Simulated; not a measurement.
# A point defect in SiC: what the electrons do

Supercell: a = 7.34 Å, b = 7.34 Å, c = 10.52 Å, α = 109.27°, β = 109.27°, γ = 93.09°.

Computed with DFT PBE, scalar-relativistic, plane waves, PAW.

Core electrons are frozen (PAW), so the maps are meaningful between the atoms, not at the nuclei.

### 1. The defect

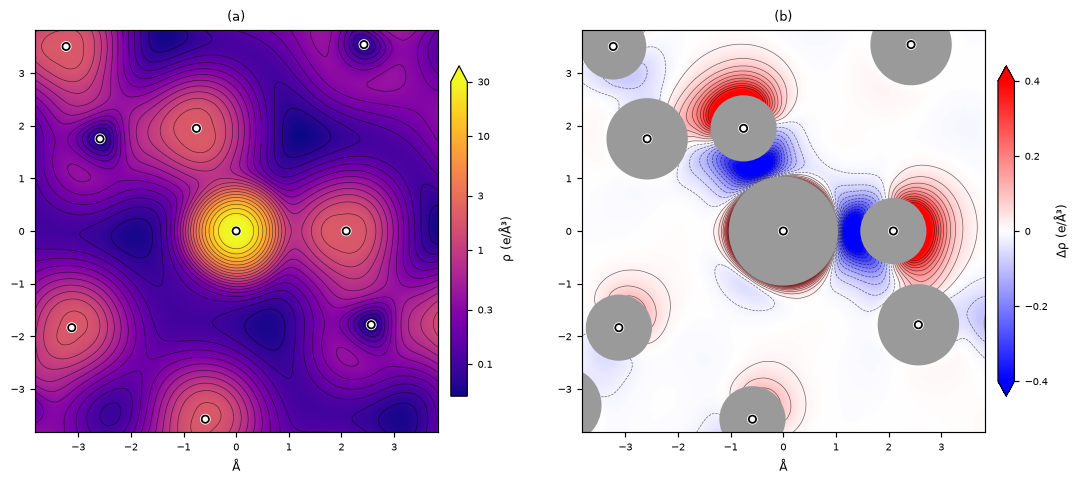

A point defect in SiC, in a 48-site supercell (relaxed): (a) valence pseudo-density and (b) its difference from the perfect crystal, on a plane through the defect site (centre) and two of its neighbours; periodic copies of the defect may show near the edges. Circles mark nuclei; grey discs cover the cores in (b).

Host space group P6_3mc; k mesh 2×2×2, Gaussian smearing of 0.05 eV; spin-polarised. Periodic copies of the defect are only 7.3 Å apart, so its states may overlap. The defect started at one place with small seeded moments; other sites and spin states weren't tried.

Question: Which defect is it: a silicon vacancy, interstitial Li or Hf on a silicon site?

Answer: Hf on a silicon site: the site holds an atom whose density differs from that of its host twins. Counted by group, the number of valence electrons is unchanged (the map also holds the semicore shells that the PAW files keep).

### 2. States near the Fermi level

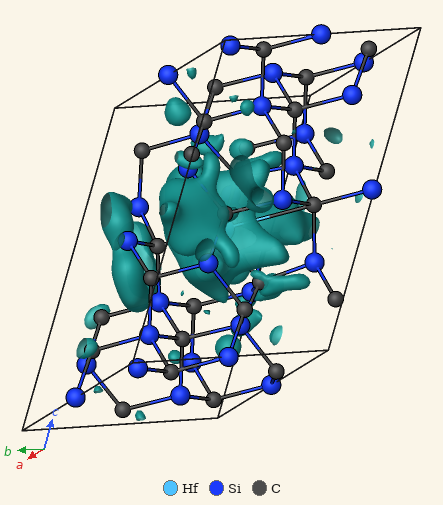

Hf on a silicon site in SiC (48-site supercell, relaxed). Density of the Kohn–Sham states between +1.08 and +1.69 eV from the Fermi level (set midway between the highest filled and lowest empty level), scaled to one electron: teal surface at 0.004 1/Å³, in the supercell (defect at the centre) seen at an oblique angle.

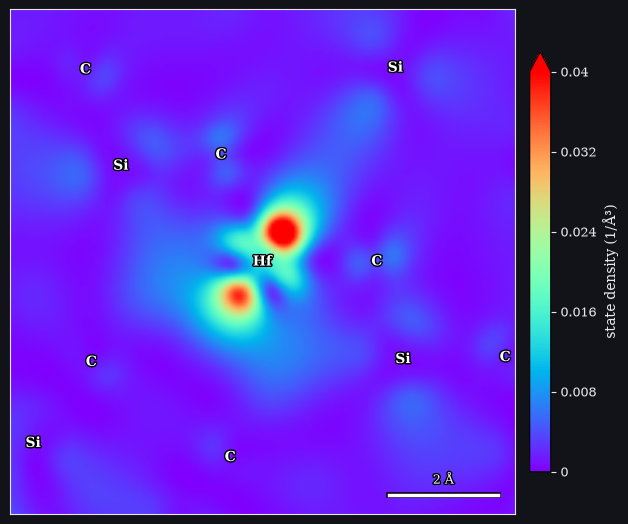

The same field as a map on a plane through the defect site (centre) and two of its neighbours; periodic copies of the defect may show near the edges.

Question: Is this a localised defect state, and where does it sit?

Answer: The state is spread over much of the cell: about 30 % lies on the five atoms within 2.2 Å of the site, out of 48.
- Shares are sums over atomic cells sized by the Bader volumes.
- Projected on a minimal set of atomic orbitals, a measure other than the cells, its character is Si 3p (40 %), Hf 5d (25 %) and C 2p (15 %).
- The window holds 1.2 one-electron states a cell.
- The perfect supercell's gap on this k mesh is 2.3 eV (semilocal functionals narrow gaps, and a coarse mesh can miss the band edges).

### 3. Changing the charge

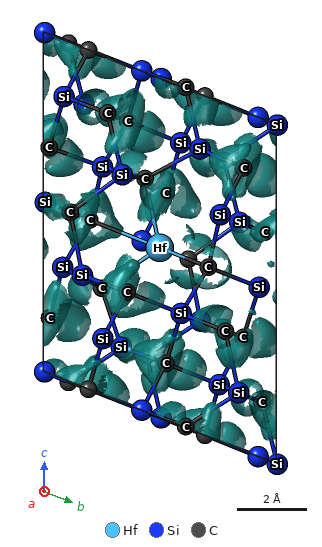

Hf on a silicon site in SiC (48-site supercell, charge +1 at the neutral defect's positions). Change of density from the neutral defect, for each electron removed, positive where density is lost: teal surfaces at +0.004, none at −0.004 1/Å³, in the supercell (defect at the centre) seen along the a axis (the regions close to the nuclei are left out). Cores are masked to 1.0 Å (Hf), 0.8 Å (Si) and 0.6 Å (C).

Host space group P6_3mc; k mesh 2×2×2, Gaussian smearing of 0.05 eV; spin-polarised; the charge is compensated by a uniform background, with no correction for the cell's size. Periodic copies of the defect are only 7.3 Å apart, so its states may overlap. The defect started at one place with small seeded moments; other sites and spin states weren't tried.

Question: Does the defect hold the charge?

Answer: The map is the change of the whole density, so it holds the host's screening as well as the carrier: under 10 % of it stands above the even share that like atoms far from the site hold, and about 15 % lies on the five atoms within 2.2 Å of the site, out of 48.
Shares are sums over atomic cells sized by the Bader volumes.
Neither charge state keeps a moment in this calculation; in the one with an odd electron count both spins share partly filled bands, which isn't shown to be the ground state.
The charged cell has no gap at its Fermi level and the moment changes by less than the charge: the charge is exchanged largely with partly filled bands or levels, so in this small cell it isn't a clean charge state of the defect, whatever the isolated defect does.

Run times: 4.3 min (neutral defect), 4 s (perfect supercell), 58 s (state densities) and 4.3 min (charged defect), on 4 threads of Intel(R) Xeon(R) Platinum 8259CL CPU @ 2.50GHz (Skylake/Cascade Lake), with other jobs on the host.
